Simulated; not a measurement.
# Which axis? Three views of H₃ClO

H₃ClO in the trigonal space group R3m, a = 4.736 Å and c = 9.795 Å. The picture shows the structure after relaxing cell and atoms with PBEsol.

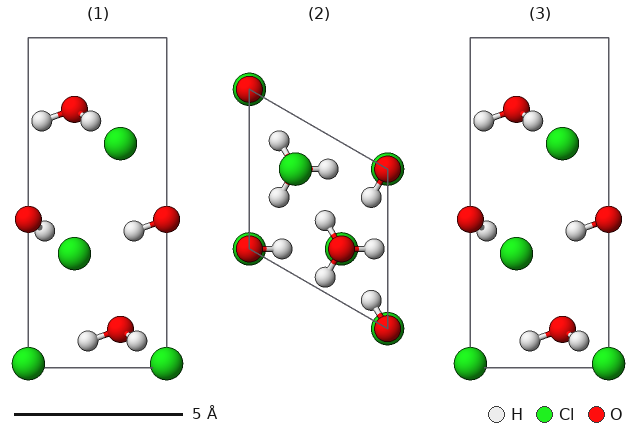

**Which panel looks down c?** Panel (2). Down c the outline of a hexagonal cell is a rhombus with angles of 60° and 120°, 4.74 Å on a side. The other two show rectangles of 4.10 by 9.80 Å, since a and b make an angle of 120° and so one of them is seen foreshortened.

Atoms that lie behind one another merge in such a view: the 21 balls drawn show at 14 places down a, 14 places down b and 15 places down c.

The run says nothing on whether this crystal structure is the stable one.

The run (cell relaxation, PBEsol, H3ClO, 5 atoms, k-mesh 6×6×6, cutoff 1142.9 eV) took 13 s on 4 threads of Arm Neoverse N1, shared host.
